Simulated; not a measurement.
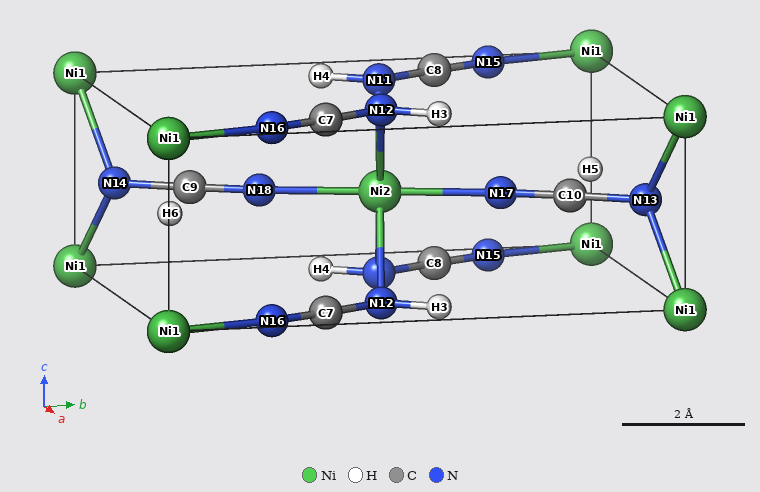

*The structure (ball-and-stick view of the cell of the calculation, seen slightly off an axis; atoms are numbered from 1 in the order of the input).*

**Field-gradient calculation, with input and output: NiH₂C₂N₄ (part 1 of 2)**

- system: NiH₂C₂N₄ (Pnnm, 18 atoms in the cell)
- method: DFT, PBE, plane-wave PAW, default files, scalar-relativistic, spin-polarised

It belongs to a series of runs on one base structure; here: antiparallel start moments at the relaxed positions. Figures and captions count atoms from 1; the log counts them from 0 in places.

### Input file
```yaml
crystal:
  lattice:
    - [6.457, 0.0, 0.0]
    - [0.0, 8.768, 0.0]
    - [0.0, 0.0, 3.23]
  atoms:
    - { symbol: Ni, position: [0.0, 0.0, 0.0], spin: 2.0 }
    - { symbol: Ni, position: [0.5, 0.5, 0.5], spin: -2.0 }
    - { symbol: H, position: [0.8086789466, 0.5583914943, 0.0] }
    - { symbol: H, position: [0.1913210534, 0.4416085057, 0.0] }
    - { symbol: H, position: [0.3086789466, 0.9416085057, 0.5] }
    - { symbol: H, position: [0.6913210534, 0.0583914943, 0.5] }
    - { symbol: C, position: [0.8239112743, 0.3362109343, 0.0] }
    - { symbol: C, position: [0.1760887257, 0.6637890657, 0.0] }
    - { symbol: C, position: [0.3239112743, 0.1637890657, 0.5] }
    - { symbol: C, position: [0.6760887257, 0.8362109343, 0.5] }
    - { symbol: "N", position: [0.2825424474, 0.537225115, 0.0] }
    - { symbol: "N", position: [0.7174575526, 0.462774885, 0.0] }
    - { symbol: "N", position: [0.7825424474, 0.962774885, 0.5] }
    - { symbol: "N", position: [0.2174575526, 0.037225115, 0.5] }
    - { symbol: "N", position: [0.0926836159, 0.7831482783, 0.0] }
    - { symbol: "N", position: [0.9073163841, 0.2168517217, 0.0] }
    - { symbol: "N", position: [0.5926836159, 0.7168517217, 0.5] }
    - { symbol: "N", position: [0.4073163841, 0.2831482783, 0.5] }
magnetization:
  spin_polarized: true
kpoints:
  mp_grid: { grid: [5, 3, 9] }
scf:
  occupations: { method: fermi_dirac, width: 0.02 }
hamiltonian:
  xc: pbe
  pseudopotentials: { kind: paw }
output:
  forces: true
  stress: true
  populations: true
  efg:
    quadrupole_moments_barn: { Ni: 0.162, H: 0.00285783, "N": 0.02044 }
    contact_densities: true
  write_density: true
  write_potential: true
  elf: true
  volumetric_format: npy
```

Launched with:
```bash
dft run input.yaml --threads 2 --pin off --max-ram 5120MiB --backend cpu --events-out ev --progress --plain --runs-dir out
```

### Log
```
Engine: dft, aarch64-unknown-linux-gnu
Pseudopotentials: kind: paw
Pseudopotential: Ni, paw, valence charge 18, recommended cutoff 420 eV (normal), Ni.paw
Pseudopotential: H, paw, valence charge 1, recommended cutoff 420 eV (normal), H.paw
Pseudopotential: C, paw, valence charge 4, recommended cutoff 420 eV (normal), C.paw
Pseudopotential: N, paw, valence charge 5, recommended cutoff 420 eV (normal), N.paw
Functional definition: PBE
  parameter kappa = 0.804
  parameter beta = 0.06672455060314922
  exchange = pbe_x(kappa = kappa, mu = beta*pi^2/3)
  correlation = pbe_c(beta = beta)
Crystal: 18 atoms, lattice volume = 182.866 Å³
Basis set: ecut = 420 eV, 3555 PW (Γ), exchange–correlation on 90×120×48 points (8 copies of the dense FFT grid, shifted against one another)
Bands: 68, of which v1, the nominal top of the filled ones, is band 48 counted from 1 (47 counted from 0)
Symmetry: 4 space group operations
Space group: P2/m (ITA 10), of the structure as read, at distance tolerance 5.7e-5 Å
Magnetic group: BNS 58.397 (UNI 495), of the structure as read, at distance tolerance 5.7e-5 Å
k-points: 40 of 135
Non-local potential: Ni, projectors of the file, l = 0: 3, l = 1: 2, l = 2: 3, l = 3: 1
Non-local potential: H, projectors of the file, l = 0: 2, l = 1: 1
Non-local potential: C, projectors of the file, l = 0: 2, l = 1: 2, l = 2: 1
Non-local potential: N, projectors of the file, l = 0: 2, l = 1: 2, l = 2: 1
PAW form: soft (Blöchl's): semilocal exchange-correlation on the pseudo side does not see the compensation charge
PAW one-centre angular grid: Ni, 590 points (default); XC on 64 Gauss nodes
PAW one-centre angular grid: H, 110 points (default); XC on 64 Gauss nodes
PAW one-centre angular grid: C, 110 points (default); XC on 64 Gauss nodes
PAW one-centre angular grid: N, 110 points (default); XC on 64 Gauss nodes
Initial density: superposition of atomic densities (chi_scale 0.1, normalization cell, long waves kept (reshape's long-wave potential 0.20 eV rms))
Starting moments: Σ|m| = 4 μB on 2 of 18 sites
Starting magnetic order: altermagnet, d-wave, planar spin-momentum locking; spin-degenerate planes through Γ normal to [0 1 0], [1 0 0] of the run's lattice
Initial wavefunctions: pseudopotential atomic-orbital guess
Functional: x = pbe(κ = 0.804, μ = 0.2195149727645171), c = pbe(β = 0.06672455060314922)
SCF iter   1: F=—  HF=-15825.151179 eV  |F-HF|=—  |Δ(HF+E_count)|=         —  Δρ=1.17e-1 (↑1.17e-1 ↓1.17e-1)  dr2=7.16e1  dr2_m=5.00e0  M=-0.002 μB ∫|m|=2.269 μB  β_m=0.30  ethr=3.10e-3  ⟨swp⟩=6.1  Hψ=23650  notcnv=0  defer=7
Mixer restart at iter 1: flushing history
preconditioner: auto → Kerker (q_TF=auto, 2.450 Å⁻¹)  [metal: Δε(μ)=0.011 eV  Ē_g=14.186 eV  σ=0.020 eV  W_gap=0.13  n_scr=52 (ndim 8)  ℏωp=24.6 eV  f_vac=0.035  D(μ)=7.88/eV (n_scr^D=64)]
spin=Collinear: Kerker preconditioning applied to the charge; magnetization (m = ρ↑ − ρ↓) channel mixes plain (no charge-response kernel on spin).
SCF iter   2: F=—  HF=-15820.943748 eV  |F-HF|=—  |Δ(HF+E_count)|=    4.21e0  Δρ=4.68e-2 (↑4.68e-2 ↓4.68e-2)  dr2=1.73e1  dr2_m=4.89e-1  M=0.000 μB ∫|m|=3.702 μB  β_m=0.35  ethr=3.10e-3  ⟨swp⟩=3.0  Hψ=12822  notcnv=0  defer=908
preconditioner: auto → Resta (q_TF=auto, 2.450 Å⁻¹)  ε∞=4.1  [insulator: Δε(μ)=0.377 eV  Ē_g=13.923 eV  σ=0.020 eV  W_gap=1.00  n_scr=52 (ndim 8)  ℏωp=24.6 eV  f_vac=0.027  D(μ)=0.00/eV (n_scr^D=0)  ε∞_Penn≈4.1]
spin=Collinear: Resta preconditioning applied to the charge; magnetization (m = ρ↑ − ρ↓) channel mixes plain (no charge-response kernel on spin).
SCF iter   3: F=—  HF=-15817.534922 eV  |F-HF|=—  |Δ(HF+E_count)|=    3.41e0  Δρ=2.78e-2 (↑2.78e-2 ↓2.78e-2)  dr2=6.89e0  dr2_m=1.77e-1  M=-0.000 μB ∫|m|=3.705 μB  β_m=0.48  ethr=3.10e-3  ⟨swp⟩=2.1  Hψ=9874  notcnv=0  defer=932
SCF iter   4: F=—  HF=-15815.798056 eV  |F-HF|=—  |Δ(HF+E_count)|=    1.74e0  Δρ=1.01e-2 (↑1.01e-2 ↓1.01e-2)  dr2=7.72e-1  dr2_m=1.40e-2  M=0.000 μB ∫|m|=3.836 μB  β_m=0.55  ethr=3.10e-3  ⟨swp⟩=2.6  Hψ=9130  notcnv=0  defer=932
SCF iter   5: F=—  HF=-15815.708002 eV  |F-HF|=—  |Δ(HF+E_count)|=   9.01e-2  Δρ=8.42e-3 (↑8.42e-3 ↓8.36e-3)  dr2=2.63e-1  dr2_m=3.14e-2  M=-0.000 μB ∫|m|=3.874 μB  β_m=0.72  ethr=8.05e-4  ⟨swp⟩=3.2  Hψ=9973  notcnv=0  defer=1014
SCF iter   6: F=—  HF=-15815.812298 eV  |F-HF|=—  |Δ(HF+E_count)|=         —  Δρ=5.54e-3 (↑5.35e-3 ↓5.54e-3)  dr2=1.09e-1  dr2_m=1.83e-2  M=0.000 μB ∫|m|=3.877 μB  β_m=0.72  ethr=2.74e-4  ⟨swp⟩=3.0  Hψ=8799  notcnv=0  defer=1014
Mixer restart at iter 6: flushing history
SCF iter   7: F=—  HF=-15815.855549 eV  |F-HF|=—  |Δ(HF+E_count)|=   4.33e-2  Δρ=5.53e-3 (↑5.45e-3 ↓5.53e-3)  dr2=1.28e-1  dr2_m=3.07e-4  M=-0.000 μB ∫|m|=3.860 μB  β_m=0.56  ethr=1.14e-4  ⟨swp⟩=3.0  Hψ=10232  notcnv=0  defer=1014
SCF iter   8: F=—  HF=-15815.817900 eV  |F-HF|=—  |Δ(HF+E_count)|=   3.76e-2  Δρ=1.78e-3 (↑1.69e-3 ↓1.78e-3)  dr2=1.15e-2  dr2_m=2.09e-3  M=0.000 μB ∫|m|=3.873 μB  β_m=0.61  ethr=1.14e-4  ⟨swp⟩=3.0  Hψ=10736  notcnv=0  defer=1030
SCF iter   9: F=—  HF=-15815.820686 eV  |F-HF|=—  |Δ(HF+E_count)|=   2.79e-3  Δρ=2.95e-4 (↑2.95e-4 ↓2.70e-4)  dr2=7.69e-4  dr2_m=3.66e-5  M=-0.000 μB ∫|m|=3.871 μB  β_m=0.72  ethr=1.20e-5  ⟨swp⟩=2.2  Hψ=7521  notcnv=0  defer=1030
SCF iter  10: F=—  HF=-15815.821844 eV  |F-HF|=—  |Δ(HF+E_count)|=   1.16e-3  Δρ=2.01e-4 (↑2.01e-4 ↓1.54e-4)  dr2=2.40e-4  dr2_m=3.17e-6  M=0.000 μB ∫|m|=3.870 μB  β_m=0.83  ethr=8.01e-7  ⟨swp⟩=2.0  Hψ=8184  notcnv=0  defer=1030
SCF iter  11: F=—  HF=-15815.822115 eV  |F-HF|=—  |Δ(HF+E_count)|=   2.71e-4  Δρ=2.72e-4 (↑2.72e-4 ↓2.35e-4)  dr2=3.09e-4  dr2_m=4.88e-6  M=-0.000 μB ∫|m|=3.870 μB  β_m=0.59  ethr=2.50e-7  ⟨swp⟩=2.0  Hψ=9677  notcnv=0  defer=1030
SCF iter  12: F=—  HF=-15815.822061 eV  |F-HF|=—  |Δ(HF+E_count)|=   5.39e-5  Δρ=5.28e-5 (↑4.61e-5 ↓5.28e-5)  dr2=1.10e-5  dr2_m=2.13e-7  M=0.000 μB ∫|m|=3.870 μB  β_m=0.76  ethr=2.50e-7  ⟨swp⟩=2.0  Hψ=9280  notcnv=0  defer=1030
SCF iter  13: F=—  HF=-15815.821981 eV  |F-HF|=—  |Δ(HF+E_count)|=   8.01e-5  Δρ=1.30e-5 (↑1.30e-5 ↓1.26e-5)  dr2=9.54e-7  dr2_m=6.06e-9  M=-0.000 μB ∫|m|=3.870 μB  β_m=0.74  ethr=1.15e-8  ⟨swp⟩=2.0  Hψ=7818  notcnv=0  defer=1030
SCF iter  14: F=—  HF=-15815.821982 eV  |F-HF|=—  |Δ(HF+E_count)|=   6.96e-7  Δρ=5.78e-6 (↑5.78e-6 ↓5.68e-6)  dr2=1.34e-7  dr2_m=1.73e-8  M=0.000 μB ∫|m|=3.870 μB  β_m=0.87  ethr=9.94e-10  ⟨swp⟩=2.0  Hψ=8253  notcnv=0  defer=1030
SCF iter  15: F=—  HF=-15815.821982 eV  |F-HF|=—  |Δ(HF+E_count)|=   1.20e-7  Δρ=2.54e-6 (↑2.54e-6 ↓2.50e-6)  dr2=3.03e-8  dr2_m=1.77e-9  M=-0.000 μB ∫|m|=3.870 μB  β_m=0.94  ethr=1.40e-10  ⟨swp⟩=2.0  Hψ=7569  notcnv=0  defer=1030
SCF iter  16: F=-15815.821982 eV  HF=-15815.821982 eV  |F-HF|=1.20e-8  |Δ(HF+E_count)|=   1.78e-8  Δρ=1.72e-6 (↑1.72e-6 ↓1.64e-6)  dr2=1.31e-8  dr2_m=7.09e-10  M=-0.000 μB ∫|m|=3.870 μB  ethr=3.16e-11  ⟨swp⟩=15.4  Hψ=44738  notcnv=0
SCF 1 converged in 16 iterations: F = -15815.821982 eV  dr2 = 1.31e-8
  greatest PAW one-centre occupation: 1.002 electrons in one spin orbital (limit 2), on the Ni atom at site 1 (counted from 0), in its partial waves of l = 1
```

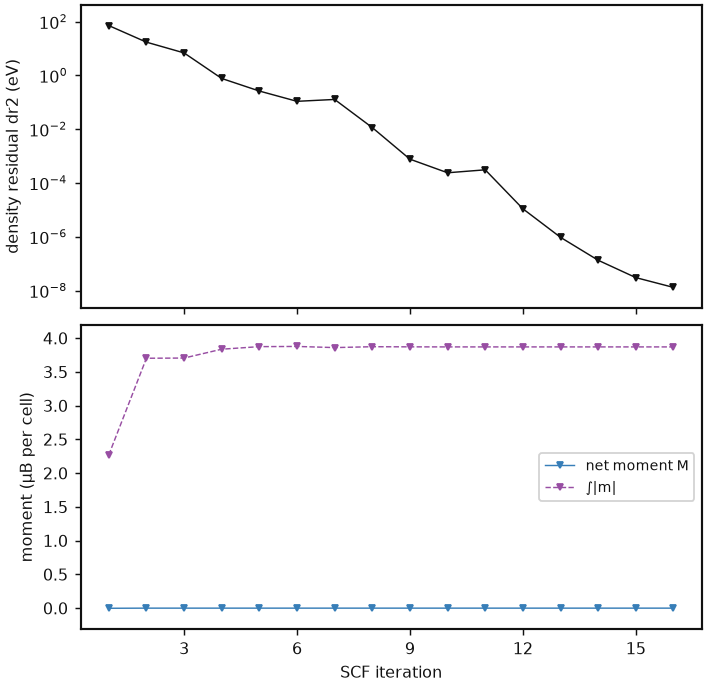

*Convergence of the self-consistent field: density residual dr2 and magnetic moment against the SCF iteration.*

The residual falls almost steadily, with no more than small rises. The net moment stays at 0.0 μB per cell.

```
WARN: an SCF from ferromagnetic starting moments (-2.00, -2.00, 0.00, 0.00, 0.00, 0.00, 0.00, 0.00, 0.00, 0.00, 0.00, 0.00, 0.00, 0.00, 0.00, 0.00, 0.00, 0.00 Bohr magnetons, atom by atom) was not made, by what the run has read of turns of its moments that order reads lower: the deck asks for what bars it, or types moments that do (magnetization.spin_polarized, in the input reference, names some of the keys), or the run goes by scf.lower_state_search: light, the default, which as a rule tries one only behind a close that has lost an order of both signs, or on which an open d or half-filled 4f shell of a PAW file has lost a moment that was set nearer to Hund's than to what is left; or, under a Hubbard U, one that names an f shell that the input leaves bare beside given moments, or a larger moment for a shell of low spin that is given one. standard, with a start from the atoms, tries one behind each close (in a relaxation, ahead of its steps or at their end). To set out from that order, type those moments (crystal.atoms[].spin; where shells were raised to Hund's moment, beside crystal.symmetry.detect: false) under scf.lower_state_search: light. The bands of the close that named these starting moments, or of the one ahead of a search that led to it (under cold or Methfessel-Paxton smearing those of the Gaussian ahead of it) read a cost of -8.16 meV for the turn to them, carried on from a small turn (-8.16 by the pairs of d shells alone)
SCF converged after 16 iterations
Magnetization: -0.0000 μB (48.0000 up, 48.0000 down)
Absolute magnetization: 3.8743 μB (∫|ρ↑−ρ↓|, with the PAW one-centre terms)
Spin contamination: 1.9867 ħ² per cell (⟨S²⟩ above its minimum at these occupations)
Per-site moments (μB) at R_I (Å): [(1.4594867998721244, 0.8222426093018238), (-1.459487412937339, 0.8222426093018238), (0.0008915826846837815, 0.4226462111197203), (0.0008915826846837827, 0.4226462111197203), (-0.0008915753218525748, 0.42264621111972045), (-0.0008915753218525741, 0.42264621111972056), (0.002917129108452871, 0.4855042498881888), (0.002917129108452855, 0.4855042498881891), (-0.0029171144408633625, 0.4855042498881887), (-0.00291711444086332, 0.4855042498881891), (-0.04270846474304252, 0.4226462111197203), (-0.04270846474304251, 0.4226462111197203), (0.04270851607047881, 0.42264621111972056), (0.04270851607047874, 0.42264621111972045), (-0.001383367714201593, 0.4855042498881891), (-0.0013833677142016034, 0.4855042498881888), (0.001383410292381553, 0.4855042498881891), (0.0013834102923815795, 0.4855042498881887)]
Free energy (F): -15815.821982 eV
Harris-Foulkes:  -15815.821982 eV  (|F-HF|=1.20e-8)
Internal energy: -15815.821982 eV  (E = F + TS)
E sigma→0 (E₀):  -15815.821982 eV
Fermi energy:    5.417826 eV
--- Per-component energies (eV) ---
  E_band       = -1295.570479
  E_kinetic    = 2004.784555
  E_local      = -14799.551266  (includes V_loc(G=0)·N_el)
  E_nonlocal   = 1769.613021
  E_hartree    = 6028.966729
  E_xc         = -861.291516
  E_vxc        = -1090.254838  (∫ρ·V_xc dr)
  E_paw        = -4682.375339  (= ΣΔE_a)
  E_vpaw       = -1238.106515  (= ΣTr[D̂ρ^β])
  E_aug_tail   = -0.003070  (compensation charges beyond the density's cutoff)
  E_ewald      = -5275.965097
  E_smearing   = -0.000000  (= −TS)
  E_closure    = -0.000000  (closes the sum)
  Σ components = -15815.821982   (vs F -15815.821982, Δ=0.00e0)
--- Forces (eV/Å), atoms counted from 1 ---
  atom   1  Ni     0.00000000     0.00000000     0.00000000
  atom   2  Ni     0.00000000     0.00000000     0.00000000
  atom   3  H      0.00143921    -0.00046839     0.00000000
  atom   4  H     -0.00143921     0.00046839     0.00000000
  atom   5  H      0.00144016     0.00046638     0.00000000
  atom   6  H     -0.00144016    -0.00046638     0.00000000
  atom   7  C     -0.00197662    -0.04465675     0.00000000
  atom   8  C      0.00197662     0.04465675     0.00000000
  atom   9  C     -0.00197339     0.04466380     0.00000000
  atom  10  C      0.00197339    -0.04466380     0.00000000
  atom  11  N      0.01959624    -0.02649329     0.00000000
  atom  12  N     -0.01959624     0.02649329     0.00000000
  atom  13  N      0.01959861     0.02649430     0.00000000
  atom  14  N     -0.01959861    -0.02649430     0.00000000
  atom  15  N     -0.02277568    -0.04652560     0.00000000
  atom  16  N      0.02277568     0.04652560     0.00000000
  atom  17  N     -0.02277577     0.04652546     0.00000000
  atom  18  N      0.02277577    -0.04652546     0.00000000
  max |Σ_I F_I| component: 6.94e-18 eV/Å
--- Stress (GPa, compression-positive) ---
        1.241884      -0.000004       0.000000
       -0.000004       0.604111       0.000000
        0.000000       0.000000       2.085272
  P = ⅓ Tr σ = 1.3104 GPa (13.104 kbar)
```

Cost: the run behind this (18 atoms in its input) took 3 min of wall time on 2 threads of Arm Neoverse N1, with a peak memory of 1.1 GiB. The host was shared, so the time is rough. The program was a development build.
